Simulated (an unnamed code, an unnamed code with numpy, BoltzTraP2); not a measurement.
## AgBr: Seebeck coefficient, 300 K against p-type doping, fitted and tested on a withheld row

The database entry behind the starting cell lists a pressure of 9.0 GPa, so it need not match the best structure at ambient conditions.

System: AgBr, 2 Ag and 2 Br in the cell, space group P2_1/m. Cell as run: a = 3.949, b = 3.921, c = 5.523 Å, angles 90.0, 99.8, 90.0°, 4 atoms. From the study “Carriers in AgBr”.

Method: DFT PBEsol+D3(BJ), scalar-relativistic, plane waves, PAW (unnamed code). Settings shared by all rows: cutoff 420 eV. Semilocal functionals usually give gaps that are too small, and light masses that are too light along with them. Spin–orbit coupling is left out, which can shift and split bands of the heavier elements.

Boltzmann transport in rigid bands with a constant relaxation time, without phonon drag. Mean of the diagonal.

The table, with one value held back:

```
p-type doping (cm⁻³)  Seebeck coefficient, 300 K (μV/K)
            1.000e17                                  ?
            1.000e18                              707.2
            3.000e18                              612.7
            1.000e19                              509.5
            3.000e19                              416.3
            1.000e20                              316.6
            3.000e20                              229.5
            1.000e21                              139.5
```

Q: What Seebeck coefficient, 300 K should the row at p-type doping = 1.000e17 cm⁻³ hold? Fit a suitable law to the other rows.

**Law.** For a non-degenerate semiconductor the Seebeck coefficient moves by (k/e) ln 10 = 198 μV/K for each decade of carriers, a straight line in log10 n. Only rows with |S| over 200 μV/K (a picked bound, near the onset of degeneracy) and past any maximum of |S| are used. In symbols, S = c0 + c1 log10 n, with Seebeck coefficient, 300 K in μV/K.

**Fit.** Least squares on 6 rows: the means are 19.2385 for log10 n and 465.3 for the value; the sums about the means are Sxx = 4.34129 and Sxy = -839.34. So c1 = Sxy/Sxx = -193.339 and c0 = 465.3 − c1 × 19.2385 = 4184.85.

| p-type doping (cm⁻³) | log10 n | computed | fit | computed − fit |
| --- | --- | --- | --- | --- |
| 1.000e18 | 18 | 707.2 | 704.75 | 2.45 |
| 3.000e18 | 18.477 | 612.7 | 612.53 | 0.17 |
| 1.000e19 | 19 | 509.5 | 511.41 | -1.91 |
| 3.000e19 | 19.477 | 416.3 | 419.19 | -2.89 |
| 1.000e20 | 20 | 316.6 | 318.07 | -1.47 |
| 3.000e20 | 20.477 | 229.5 | 225.85 | 3.65 |

The slope is -193 μV/K a decade, 97 % of the non-degenerate 198.

**Prediction.** At p-type doping = 1.000e17 cm⁻³, log10 n = 17, so the law predicts 898.09 μV/K. The computed value is 905.1 μV/K, 7.01 above the prediction (0.8 % of it). The row lies beyond the fitted rows, so this is an extrapolation. The miss is 3 times the rms residual of the fit, 2.36.

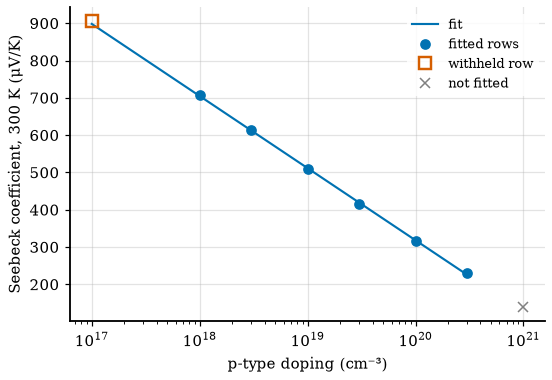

The rows, the fitted law and the withheld row.

Measured cost of this study's runs, whether or not they are used above (unnamed code, PBEsol+D3(BJ), AgBr, 4 atoms, cutoff 420 eV), all on 2 threads of Intel Xeon Platinum 8488C (Sapphire Rapids), shared host:

| run | k-mesh | dense mesh | runs | wall time |
| --- | --- | --- | --- | --- |
| SCF | 6×4×4 | – | 1 | 1.7 s |
| cell relaxation | 6×6×4 | – | 1 | 15 s |
| cell relaxation | 10×10×8 | – | 2 | 51 to 62 s each |
| SCF, dense-mesh levels and bands, from a saved state | 10×10×8 | 12×12×8 | 1 | 20 s |
| SCF and states at listed k-points, from a saved state | 10×10×8 | – | 3 | 9.1 to 14 s each |

[Launcher and loader lines and one remark on files are left out of these logs.]

[Logs are printed without paths, hosts, clocks, repeated set-up lines and the standing remarks that a program may print on its own settings, such as how far it seeks lower states.]

[Hosts, paths, dates, database ids (printed as entryN), source tags and the programs' standing remarks are cut or masked in the printed files.]
